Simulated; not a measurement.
**COS: geometry relaxation**

System: COS.
Method: RKS PBE0-D4/def2-TZVP.

Figures and captions count atoms from 1; the log counts them from 0 in places.

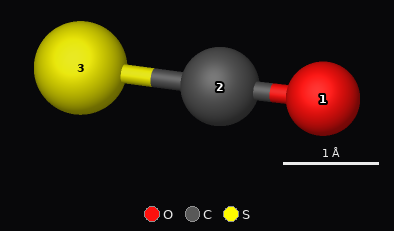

Fig. 1: The starting structure (ball-and-stick view, seen at a tilt; atoms are numbered from 1 in the order of the input). Bond lengths as drawn: C–O 1.15 Å and C–S 1.56 Å.

Key numbers:

```json
{"quantity": "outcome", "value": "converged"}
{"quantity": "total energy", "value": "−13914.2393 eV"}
{"quantity": "mean-field energy", "value": "−13914.2003 eV"}
{"quantity": "dispersion energy", "value": "−0.0390 eV"}
{"quantity": "SCF solution under orbital rotations", "value": "stable"}
{"quantity": "largest force (length of the vector) at the end", "value": "0.003 eV/Å"}
{"quantity": "dipole moment", "value": "0.70 D"}
{"quantity": "hardware", "value": "4 threads of Intel Xeon @ 2.50GHz, 63 GiB of memory available, shared host"}
{"quantity": "wall time", "value": "3.4 s (CPU time 11 s)"}
{"quantity": "peak memory", "value": "0.44 GiB"}
```

The input:
```yaml
crystal:
  periodic: [false, false, false]
  atoms:
    - {symbol: O, position_ang: [-0.744657, 0.986000, 2.062096]}
    - {symbol: C, position_ang: [-0.001018, 0.113342, 2.167739]}
    - {symbol: S, position_ang: [1.003222, -1.066233, 2.335247]}
basis:
  gaussian: {orbitals: def2-TZVP}
hamiltonian: {xc: pbe0, dispersion: d4}
relax: {f_tol: 0.005, max_steps: 200}
```

Run as:
```bash
dft run in.yaml --threads 4 --pin off --events-out ev --progress --plain --max-ram 9574MiB
```

What the program printed:
```
Functional definition: PBE0
  name "PBE0"
  cite "Adamo & Barone, J. Chem. Phys. 110, 6158 (1999) doi:10.1063/1.478522"
  cite "Perdew, Burke & Ernzerhof, Phys. Rev. Lett. 77, 3865 (1996) doi:10.1103/PhysRevLett.77.3865"
  parent pbe
  parameter a = 0.25
  parameter kappa = 0.804
  parameter beta = 0.06672455060314922
  exchange = (1 - a)*pbe_x(kappa = kappa, mu = beta*pi^2/3) + a*exact_x
  correlation = pbe_c(beta = beta)
602 factors; their error is unknown
mean field evaluation 1: about -13910.7394 eV, gradient 4.3e1 eV
mean field evaluation 2: about -13896.2932 eV, gradient 9.3e1 eV
mean field evaluation 4: about -13914.0531 eV, gradient 6.7e0 eV
mean field evaluation 8: about -13914.1997 eV, gradient 1.9e-1 eV
mean field evaluation 16: about -13914.1997 eV, gradient 4.1e-5 eV
mean field -13914.19973663 eV, -511.3374089377 hartree, gradient 4.1e-5 eV, S^2 0.000000; 0 other end points of the search recorded, 0 dependent functions left out
the calculation of the forces begins
reference -13914.19975428 eV, -511.3374095863 hartree; 15, 15 occupied and 84, 84 virtual orbitals, 602 factors
relax step   1: F+E_penalty+E_count = -13914.23873561 eV  Δ(F+E_penalty+E_count) = +0.000e0 eV  max|allowed force component| = 1.134e-1 eV/Å  Δτ_max = 0.0000 Å  (27 SCF iters, accepted)
these checks for a lower state are left out or cut short: starts, cluster_reference, orbital_swaps, neighbouring_geometries, increment
602 factors; their error is unknown
mean field -13914.19995884 eV, -511.3374171038 hartree, gradient 1.8e-5 eV, S^2 0.000000; 0 other end points of the search recorded, 0 dependent functions left out
the calculation of the forces begins
reference -13914.19997649 eV, -511.3374177525 hartree; 15, 15 occupied and 84, 84 virtual orbitals, 602 factors
relax step   2: F+E_penalty+E_count = -13914.23895606 eV  Δ(F+E_penalty+E_count) = -2.205e-4 eV  max|allowed force component| = 8.681e-2 eV/Å  Δτ_max = 0.0013 Å  (32 SCF iters, accepted)
these checks for a lower state are left out or cut short: starts, cluster_reference, orbital_swaps, neighbouring_geometries, increment
602 factors; their error is unknown
mean field evaluation 32: about -13914.2003 eV, gradient 1.8e-5 eV
mean field -13914.20029733 eV, -511.3374295433 hartree, gradient 1.8e-5 eV, S^2 0.000000; 0 other end points of the search recorded, 0 dependent functions left out
the calculation of the forces begins
reference -13914.20031499 eV, -511.3374301920 hartree; 15, 15 occupied and 84, 84 virtual orbitals, 602 factors
relax step   3: F+E_penalty+E_count = -13914.23929517 eV  Δ(F+E_penalty+E_count) = -3.391e-4 eV  max|allowed force component| = 4.362e-2 eV/Å  Δτ_max = 0.0044 Å  (31 SCF iters, accepted)
these checks for a lower state are left out or cut short: starts, cluster_reference, orbital_swaps, neighbouring_geometries, increment
602 factors; their error is unknown
mean field -13914.20032740 eV, -511.3374306484 hartree, gradient 1.8e-5 eV, S^2 0.000000; 0 other end points of the search recorded, 0 dependent functions left out
the calculation of the forces begins
reference -13914.20034506 eV, -511.3374312971 hartree; 15, 15 occupied and 84, 84 virtual orbitals, 602 factors
relax step   4: F+E_penalty+E_count = -13914.23932550 eV  Δ(F+E_penalty+E_count) = -3.034e-5 eV  max|allowed force component| = 2.057e-3 eV/Å  Δτ_max = 0.0013 Å  (32 SCF iters, accepted)
```

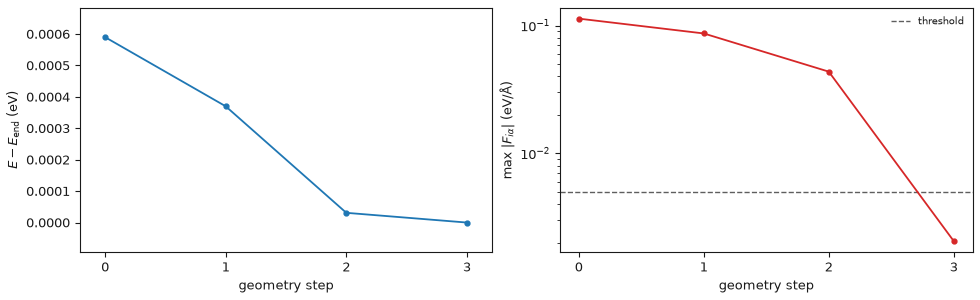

Fig. 2: Progress of the relaxation, step by step (the first geometry is step 0 here and step 1 in the log). The largest move after the best rigid fit is that of C2, 0.007 Å. Largest moves by element: C 0.007 Å, O 0.004 Å, S 0.003 Å. The energy falls by 0.001 eV in 3 geometry steps. The largest force component goes from 0.11 to 0.0021 eV/Å. (Atoms are counted from 1 in the order of the input.)

```
602 factors; their error is unknown
mean field -13914.20032740 eV, -511.3374306484 hartree, gradient 1.8e-5 eV, S^2 0.000000; 1 other end points of the search recorded, 0 dependent functions left out
the calculation of the forces begins
reference -13914.20034506 eV, -511.3374312971 hartree; 15, 15 occupied and 84, 84 virtual orbitals, 602 factors
Total energy: -13914.23934316 eV, -511.3388644508 hartree
Atom 0 at    -0.744582     0.986090     2.058096 Å, force    -0.001748     0.002057    -0.000373 eV/Å
Atom 1 at    -0.001279     0.113338     2.174681 Å, force     0.000725    -0.000858     0.000285 eV/Å
Atom 2 at     1.003408    -1.066319     2.332304 Å, force     0.001024    -0.001199     0.000088 eV/Å
Dipole moment:     0.094328    -0.110756     0.014795 e Å
```

Trajectory as extended XYZ (Å, eV, eV/Å), 4 frames, from step=1 to step=4:
```
3
Properties=species:S:1:pos:R:3:forces:R:3 step=1 energy=-13914.23874
O    -0.7447    0.9860    2.0621   -0.0573   0.0699  -0.0675
C    -0.0010    0.1133    2.1677    0.0694  -0.0860   0.1134
S     1.0032   -1.0662    2.3352   -0.0121   0.0161  -0.0459
3
Properties=species:S:1:pos:R:3:forces:R:3 step=2 energy=-13914.23896
O    -0.7449    0.9863    2.0614   -0.0021   0.0047  -0.0492
C    -0.0009    0.1131    2.1690    0.0106  -0.0162   0.0868
S     1.0033   -1.0663    2.3347   -0.0084   0.0115  -0.0376
3
Properties=species:S:1:pos:R:3:forces:R:3 step=3 energy=-13914.23929
O    -0.7448    0.9863    2.0588    0.0275  -0.0318  -0.0070
C    -0.0010    0.1131    2.1734   -0.0379   0.0436   0.0137
S     1.0033   -1.0662    2.3328    0.0104  -0.0118  -0.0067
3
Properties=species:S:1:pos:R:3:forces:R:3 step=4 energy=-13914.23933
O    -0.7446    0.9861    2.0581   -0.0017   0.0021  -0.0004
C    -0.0013    0.1133    2.1747    0.0007  -0.0009   0.0003
S     1.0034   -1.0663    2.3323    0.0010  -0.0012   0.0001
```

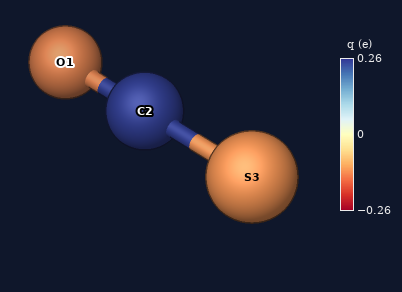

Fig. 3: Mulliken charges, as the colour of each atom (ball-and-stick view, seen at an oblique angle; atoms are numbered from 1 in the order of the input; Mulliken charges depend strongly on the basis). By element: O −0.13, C +0.25 and S −0.12 e.
